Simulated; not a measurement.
Run report: Mo$_{3}$Te$_{6}$H, single-point calculation

- system: Mo$_{3}$Te$_{6}$H (defect cell, 10 atoms in the cell)
- method: DFT PBEsol+D3(BJ), scalar-relativistic, plane waves, PAW, PAW set soft_1, no spin polarisation

The structure derives from a Materials Project entry.

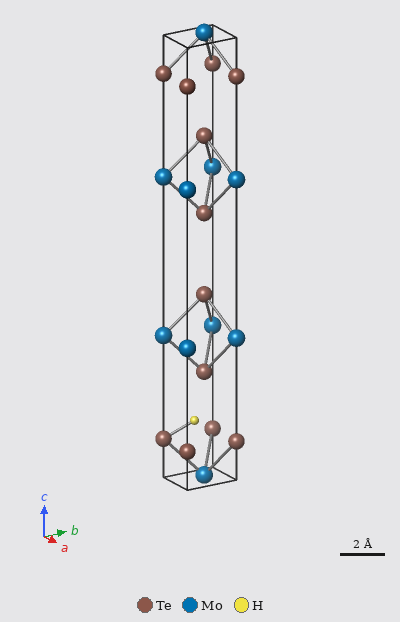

Figure 1. The structure (ball-and-stick view of the cell of the calculation, seen slightly off an axis). An atom can appear more than once, as a periodic image.

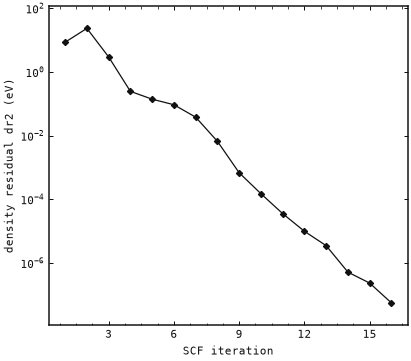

Figure 2. Convergence of the self-consistent field: density residual dr2 against the SCF iteration. The residual comes down, with one marked jump up, by a factor of about 2.5, at step 2.

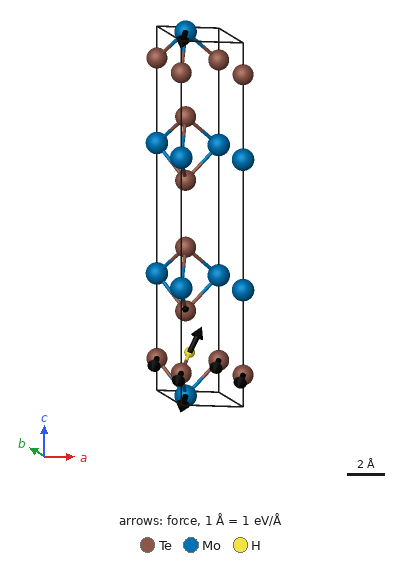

Figure 3. Forces on the atoms as black arrows (ball-and-stick view of the cell of the calculation, seen slightly off an axis); the smallest are left out. The largest act on H10 (1.59 eV/Å); Te6 (1.52 eV/Å); Mo9 (1.25 eV/Å). Atoms are counted from 1 in the order of the input and aren't labelled in the picture. The geometry is not a stationary point of this energy.

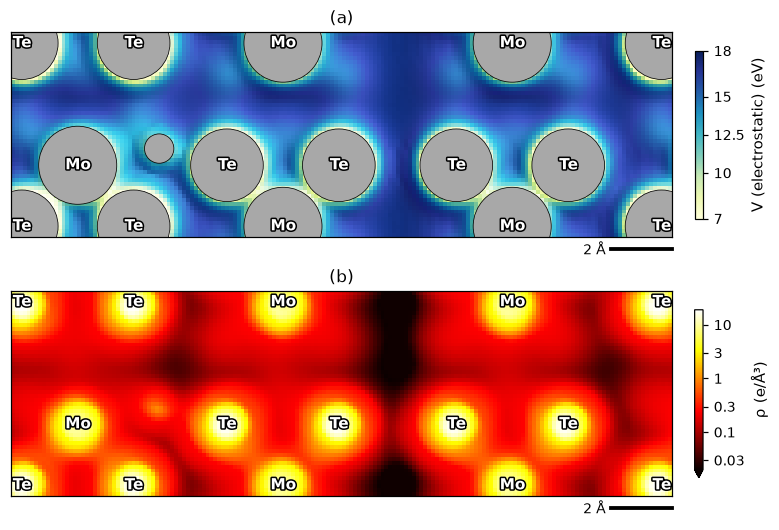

Figure 4. (a) electrostatic potential energy of an electron; (b) valence electron density on the (110) plane of the calculation cell. Grey discs, where drawn, cover atomic cores. Atoms in the plane: Te and Mo. Te–Mo (2.69 Å): ρ at the midpoint is about 0.47 e/Å³. Away from the nuclei the density in this plane falls to 0.01 e/Å³ at its lowest. Outside the cores the potential energy rises away from the atoms and is highest about 2.7 Å from the nearest atoms; outside the discs it spans about 11 eV, and its zero is arbitrary. In a PAW calculation such maps are meaningful between the atoms, not at the nuclei.

The input and output of the run follow.

**Input**
```yaml
crystal:
  lattice:
    - [3.4334348991, 0.0, 0.0]
    - [-1.7167174496, 2.9734418449, 0.0]
    - [0.0, 0.0, 20.7704276327]
  atoms:
    - { symbol: Te, position: [0.0, 0.0, 0.9125759158] }
    - { symbol: Te, position: [0.3333333333, 0.6666666667, 0.591781375] }
    - { symbol: Te, position: [0.3333333333, 0.6666666667, 0.233305943] }
    - { symbol: Te, position: [0.3333333333, 0.6666666667, 0.766694057] }
    - { symbol: Te, position: [0.3333333333, 0.6666666667, 0.408218625] }
    - { symbol: Te, position: [0.0, 0.0, 0.0874240842] }
    - { symbol: Mo, position: [0.0, 0.0, 0.6791506171] }
    - { symbol: Mo, position: [0.0, 0.0, 0.3208493829] }
    - { symbol: Mo, position: [0.3333333333, 0.6666666667, 0.0] }
    - { symbol: H, position: [0.3226901485, 0.4738450742, 0.1273436355] }
basis:
  ecutwfc: 420
kpoints:
  mp_grid: { grid: [9, 9, 2] }
hamiltonian:
  xc: pbesol
  pseudopotentials: { kind: paw, paw: { folder: soft_1 } }
  dispersion: d3bj
scf:
  occupations: { method: gaussian, width: 0.05 }
output:
  forces: true
  stress: true
  eigenvalues: true
  write_density: true
  write_potential: true
  elf: true
  volumetric_format: npy
```

Launched with:
```bash
dft run input.yaml --threads 4 --pin off --max-ram 8192MiB --backend cpu --events-out ev --progress --plain --runs-dir out
```

**The program's output**
```
Warning: [file] the record states the generating functional pbe (its physics header spells it `PBE`), which answers neither for hamiltonian.xc's functional nor for the pbesol family's — results may be inconsistent (PPs are generated against a specific XC)
Warning: [file] the record states the generating functional pbe (its physics header spells it `PBE`), which answers neither for hamiltonian.xc's functional nor for the pbesol family's — results may be inconsistent (PPs are generated against a specific XC)
Warning: [file] the record states the generating functional pbe (its physics header spells it `PBE`), which answers neither for hamiltonian.xc's functional nor for the pbesol family's — results may be inconsistent (PPs are generated against a specific XC)
Engine: dft, aarch64-unknown-linux-gnu
Pseudopotentials: kind: paw
Pseudopotential: Te, paw, valence charge 16, recommended cutoff 420 eV (normal), [file]
Pseudopotential: Mo, paw, valence charge 14, recommended cutoff 420 eV (normal), [file]
Pseudopotential: H, paw, valence charge 1, recommended cutoff 420 eV (normal), [file]
Functional definition: PBEsol
  exchange = pbesol_x
  correlation = pbesol_c
Crystal: 10 atoms, lattice volume = 212.048 Å³
Basis set: ecut = 420 eV, 4101 PW (Γ), exchange–correlation on 48×48×288 points (8 copies of the dense FFT grid, shifted against one another)
Bands: 84, of which v1, the nominal top of the filled ones, is band 70 counted from 1 (69 counted from 0)
Symmetry: 1 space group operations
Space group: P1 (ITA 1), of the structure as read, at distance tolerance 6.0e-5 Å
k-points: 82 of 162 (time reversal used)
Non-local potential: Te, projectors of the file, l = 0: 2, l = 1: 2, l = 2: 2, l = 3: 1
Non-local potential: Mo, projectors of the file, l = 0: 3, l = 1: 2, l = 2: 2, l = 3: 1
Non-local potential: H, projectors of the file, l = 0: 2, l = 1: 1
PAW form: soft (Blöchl's): semilocal exchange-correlation on the pseudo side does not see the compensation charge
PAW frozen core: Te, regenerated for the run's functional, and the local potential with it (the file was generated under x = pbe(κ = 0.804, μ = 0.2195149727645171), c = pbe(β = 0.06672455060314922))
PAW frozen core: Mo, regenerated for the run's functional, and the local potential with it (the file was generated under x = pbe(κ = 0.804, μ = 0.2195149727645171), c = pbe(β = 0.06672455060314922))
PAW one-centre angular grid: Te, 590 points (default); XC on 64 Gauss nodes
PAW one-centre angular grid: Mo, 590 points (default); XC on 64 Gauss nodes
PAW one-centre angular grid: H, 110 points (default); XC on 64 Gauss nodes
Initial density: superposition of atomic densities (chi_scale 0.1, normalization cell, long waves kept (reshape's long-wave potential 0.09 eV rms))
Initial wavefunctions: pseudopotential atomic-orbital guess
Functional: x = pbesol(κ = 0.804, μ = 0.12345679012345678), c = pbesol(β = 0.046)
SCF iter   1: F=—  HF=-56125.195588 eV  |F-HF|=—  |Δ(HF+E_count)|=         —  Δρ=5.44e-2  dr2=8.62e0  ethr=3.10e-3  ⟨swp⟩=7.3  Hψ=26927  notcnv=0  defer=13
preconditioner: auto → LDOS  [metal: Δε(μ)=0.017 eV  Ē_g=8.017 eV  σ=0.050 eV  W_gap=0.19  n_scr=70 (ndim 8)  ℏωp=18.9 eV  f_vac=0.025  D(μ)=4.76/eV (n_scr^D=12)  β→1.0]
SCF iter   2: F=—  HF=-56126.429037 eV  |F-HF|=—  |Δ(HF+E_count)|=    1.23e0  Δρ=7.55e-2  dr2=2.35e1  ethr=3.10e-3  ⟨swp⟩=3.0  Hψ=15968  notcnv=0  defer=517  recentre
SCF iter   3: F=—  HF=-56123.394990 eV  |F-HF|=—  |Δ(HF+E_count)|=    3.03e0  Δρ=2.55e-2  dr2=2.97e0  ethr=3.10e-3  ⟨swp⟩=3.3  Hψ=15272  notcnv=0  defer=493
SCF iter   4: F=—  HF=-56122.988741 eV  |F-HF|=—  |Δ(HF+E_count)|=   4.06e-1  Δρ=8.27e-3  dr2=2.46e-1  ethr=2.13e-3  ⟨swp⟩=2.4  Hψ=8791  notcnv=0  defer=503
SCF iter   5: F=—  HF=-56122.962154 eV  |F-HF|=—  |Δ(HF+E_count)|=   2.66e-2  Δρ=4.97e-3  dr2=1.40e-1  ethr=1.77e-4  ⟨swp⟩=2.2  Hψ=9008  notcnv=0  defer=507
SCF iter   6: F=—  HF=-56122.958160 eV  |F-HF|=—  |Δ(HF+E_count)|=   3.99e-3  Δρ=3.75e-3  dr2=9.35e-2  ethr=1.00e-4  ⟨swp⟩=2.2  Hψ=8142  notcnv=0  defer=507
SCF iter   7: F=—  HF=-56122.948938 eV  |F-HF|=—  |Δ(HF+E_count)|=   9.22e-3  Δρ=2.31e-3  dr2=3.81e-2  ethr=6.73e-5  ⟨swp⟩=2.1  Hψ=8403  notcnv=0  defer=507
SCF iter   8: F=—  HF=-56122.945061 eV  |F-HF|=—  |Δ(HF+E_count)|=   3.88e-3  Δρ=1.06e-3  dr2=6.63e-3  ethr=2.74e-5  ⟨swp⟩=1.9  Hψ=8023  notcnv=0  defer=507
SCF iter   9: F=—  HF=-56122.944462 eV  |F-HF|=—  |Δ(HF+E_count)|=   5.99e-4  Δρ=4.59e-4  dr2=6.81e-4  ethr=4.77e-6  ⟨swp⟩=1.9  Hψ=8278  notcnv=0  defer=507
SCF iter  10: F=—  HF=-56122.944409 eV  |F-HF|=—  |Δ(HF+E_count)|=   5.27e-5  Δρ=1.96e-4  dr2=1.50e-4  ethr=4.90e-7  ⟨swp⟩=2.0  Hψ=8453  notcnv=0  defer=507
SCF iter  11: F=—  HF=-56122.944401 eV  |F-HF|=—  |Δ(HF+E_count)|=   8.41e-6  Δρ=8.13e-5  dr2=3.55e-5  ethr=1.08e-7  ⟨swp⟩=2.0  Hψ=8185  notcnv=0  defer=507
SCF iter  12: F=—  HF=-56122.944366 eV  |F-HF|=—  |Δ(HF+E_count)|=   3.47e-5  Δρ=3.75e-5  dr2=9.89e-6  ethr=2.55e-8  ⟨swp⟩=2.0  Hψ=7770  notcnv=0  defer=507
SCF iter  13: F=—  HF=-56122.944365 eV  |F-HF|=—  |Δ(HF+E_count)|=   5.77e-7  Δρ=2.06e-5  dr2=3.49e-6  ethr=7.12e-9  ⟨swp⟩=2.0  Hψ=7745  notcnv=0  defer=507
SCF iter  14: F=—  HF=-56122.944365 eV  |F-HF|=—  |Δ(HF+E_count)|=   1.90e-7  Δρ=9.39e-6  dr2=5.14e-7  ethr=2.51e-9  ⟨swp⟩=2.0  Hψ=7142  notcnv=0  defer=507
SCF iter  15: F=—  HF=-56122.944365 eV  |F-HF|=—  |Δ(HF+E_count)|=   1.07e-8  Δρ=3.58e-6  dr2=2.33e-7  ethr=3.70e-10  ⟨swp⟩=1.7  Hψ=6798  notcnv=0  defer=507
SCF iter  16: F=-56122.944365 eV  HF=-56122.944365 eV  |F-HF|=4.78e-8  |Δ(HF+E_count)|=   1.26e-8  Δρ=2.78e-6  dr2=5.54e-8  ethr=7.19e-11  ⟨swp⟩=15.4  Hψ=49863  notcnv=0
SCF 1 converged in 16 iterations: F = -56122.944365 eV  dr2 = 5.54e-8
  greatest PAW one-centre occupation: 0.998 electrons in one spin orbital (limit 2), on the Mo atom at site 6 (counted from 0), in its partial waves of l = 0
SCF converged after 16 iterations
Free energy (F): -56122.944365 eV
Harris-Foulkes:  -56122.944365 eV  (|F-HF|=4.78e-8)
Internal energy: -56122.939795 eV  (E = F + TS)
E sigma→0 (E₀):  -56122.942080 eV
Entropy (-TS):   -0.004570 eV (-0.457 meV/atom)
Fermi energy:    14.190610 eV
--- Per-component energies (eV) ---
  E_band       = -1577.510528
  E_kinetic    = 2334.959410
  E_local      = -13446.949692  (includes V_loc(G=0)·N_el)
  E_nonlocal   = 871.120093
  E_hartree    = 6412.599436
  E_xc         = -1270.681912
  E_vxc        = -1290.192856  (∫ρ·V_xc dr)
  E_paw        = -37032.329409  (= ΣΔE_a)
  E_vpaw       = -2871.650690  (= ΣTr[D̂ρ^β])
  E_aug_tail   = -0.000175  (compensation charges beyond the density's cutoff)
  E_ewald      = -13989.488382
  E_disp       = -5.045930  (pairwise vdW)
  E_core_change = 2.876767  (= ΣΔE_core)
  E_smearing   = -0.004570  (= −TS)
  E_closure    = -0.000000  (closes the sum)
  Σ components = -56122.944365   (vs F -56122.944365, Δ=0.00e0)
--- Forces (eV/Å), atoms counted from 1 ---
  atom   1  Te    -0.02719570    -0.01737551    -0.05203417
  atom   2  Te     0.00144312    -0.00014677    -0.01963263
  atom   3  Te    -0.08184123     0.25943956     0.22899659
  atom   4  Te    -0.00067009     0.00158954     0.01549369
  atom   5  Te    -0.00594563     0.01146737     0.06546628
  atom   6  Te    -0.09048735    -1.47625543    -0.35416483
  atom   7  Mo    -0.00104748    -0.00239133     0.00568566
  atom   8  Mo    -0.04536508     0.03497490    -0.08527174
  atom   9  Mo    -0.33995021     0.48701393    -1.09993130
  atom  10  H      0.59105843     0.70167636     1.29536833
  max |Σ_I F_I| component: 2.41e-5 eV/Å
--- Stress (GPa, compression-positive) ---
        1.573051       0.490367       0.525448
        0.490367       2.291066       0.600456
        0.525448       0.600456       2.940874
  P = ⅓ Tr σ = 2.2683 GPa (22.683 kbar)
--- Band table (eV; the first three rows and the last of 82) ---
  k-point 0: bands = ["-47.1533", "-47.0677", "-47.0340", "-23.7938", "-23.7642", "-23.7358", "-23.6891", "-23.6767", "-23.3308", "-23.3213", "-23.2890", "-23.2820", "-23.2761", "-23.2078", "-23.2063", "-23.1491", "-23.1487", "-23.1446", "-23.1414", "-23.1280", "-23.0788", "-23.0778", "-23.0637", "-23.0635", "-23.0597", "-23.0268", "-23.0268", "-23.0002", "-23.0001", "-22.9866", "-22.9562", "-22.9561", "-22.9382", "-21.4131", "-21.3473", "-21.2780", "-21.1750", "-21.1606", "-21.1090", "-21.0953", "-21.0514", "-21.0485", "-1.0304", "0.2049", "0.2880", "0.8160", "1.1526", "1.5018", "6.3757", "7.9052", "8.1530", "9.9686", "10.7981", "11.4724", "11.6361", "11.7211", "11.7242", "11.8695", "11.8698", "12.0771", "12.2555", "12.4495", "12.5299", "12.5401", "12.6892", "12.6899", "12.7992", "13.2109", "13.6545", "14.7852", "16.2084", "16.5628", "16.6252", "16.7079", "16.7495", "16.8695", "16.8921", "17.0462", "17.0687", "17.2144", "17.2315", "17.8034", "19.3938", "19.9276"]
  k-point 1: bands = ["-47.1533", "-47.0677", "-47.0340", "-23.7938", "-23.7642", "-23.7358", "-23.6891", "-23.6767", "-23.3308", "-23.3213", "-23.2890", "-23.2820", "-23.2761", "-23.2078", "-23.2063", "-23.1491", "-23.1487", "-23.1446", "-23.1414", "-23.1280", "-23.0788", "-23.0778", "-23.0637", "-23.0635", "-23.0597", "-23.0268", "-23.0268", "-23.0002", "-23.0001", "-22.9866", "-22.9562", "-22.9561", "-22.9382", "-21.4131", "-21.3473", "-21.2780", "-21.1750", "-21.1606", "-21.1090", "-21.0953", "-21.0514", "-21.0485", "-1.0304", "0.1685", "0.3532", "0.7434", "1.2336", "1.4638", "6.4005", "7.6394", "8.5683", "9.5684", "11.3127", "11.4735", "11.6355", "11.6927", "11.7227", "11.7243", "11.8697", "11.8699", "12.2601", "12.4492", "12.5302", "12.5405", "12.6891", "12.6899", "12.9164", "13.1809", "13.6542", "14.7838", "16.2085", "16.5665", "16.6329", "16.6904", "16.7229", "16.9209", "16.9529", "16.9940", "17.0157", "17.2282", "17.2442", "17.8070", "19.4952", "19.8468"]
  k-point 2: bands = ["-47.1518", "-47.0661", "-47.0324", "-23.7929", "-23.7629", "-23.7356", "-23.6899", "-23.6762", "-23.3285", "-23.3215", "-23.2906", "-23.2818", "-23.2752", "-23.2073", "-23.2042", "-23.1500", "-23.1468", "-23.1453", "-23.1423", "-23.1264", "-23.0812", "-23.0787", "-23.0638", "-23.0602", "-23.0581", "-23.0278", "-23.0235", "-23.0027", "-23.0007", "-22.9850", "-22.9589", "-22.9569", "-22.9365", "-21.4028", "-21.3385", "-21.2674", "-21.1960", "-21.1652", "-21.1295", "-21.0998", "-21.0701", "-21.0553", "-0.8396", "0.3916", "0.4747", "0.9812", "1.2896", "1.6330", "6.5296", "8.0708", "8.3383", "9.9235", "10.6823", "10.9738", "11.3160", "11.4666", "11.6517", "11.7690", "11.8795", "12.0257", "12.0698", "12.2048", "12.3006", "12.3136", "12.4523", "12.4547", "12.9314", "13.1342", "13.5332", "14.4890", "15.9572", "15.9820", "15.9911", "16.0498", "16.2729", "16.3556", "16.4845", "16.6320", "16.7974", "16.9423", "17.0845", "18.1527", "19.7719", "20.3665"]
  k-point 81: bands = ["-47.1411", "-47.0554", "-47.0218", "-23.7891", "-23.7657", "-23.7302", "-23.6870", "-23.6718", "-23.3367", "-23.3058", "-23.2980", "-23.2825", "-23.2664", "-23.2113", "-23.1830", "-23.1570", "-23.1524", "-23.1503", "-23.1241", "-23.1157", "-23.0939", "-23.0852", "-23.0717", "-23.0474", "-23.0406", "-23.0312", "-23.0154", "-23.0082", "-22.9983", "-22.9772", "-22.9692", "-22.9615", "-22.9254", "-21.3335", "-21.3228", "-21.2802", "-21.2532", "-21.2114", "-21.2068", "-21.1967", "-21.1444", "-21.0912", "0.9658", "2.1667", "2.2606", "2.4705", "2.6282", "2.8142", "6.2584", "7.9533", "8.1521", "8.4208", "8.6667", "8.8279", "9.2079", "9.6394", "9.9966", "10.2607", "10.5814", "10.8584", "11.1731", "11.4347", "11.5401", "11.6265", "11.8952", "12.0837", "12.5886", "12.9496", "13.1685", "14.3164", "14.6408", "14.7062", "15.1995", "15.2406", "15.4023", "15.4645", "15.7371", "16.2653", "16.4583", "17.0341", "17.2369", "17.9374", "18.3970", "18.9240"]
```

**Key numbers**

```json
{"quantity": "outcome", "value": "converged"}
{"quantity": "electrons treated", "value": "139"}
{"quantity": "free energy", "value": "−56122.9444 eV"}
{"quantity": "Fermi energy", "value": "14.191 eV"}
{"quantity": "gap on the k-point mesh", "value": "none (metallic)"}
{"quantity": "pressure", "value": "2.27 GPa"}
{"quantity": "largest force (length of the vector)", "value": "1.587 eV/Å"}
{"quantity": "hardware", "value": "4 threads of Arm Neoverse V2, 24 GiB of memory available, shared host"}
{"quantity": "wall time", "value": "71 s (CPU time 4.7 min)"}
{"quantity": "peak memory", "value": "1.3 GiB"}
```

**Notes**

The program warns: the PAW datasets were made with another functional.
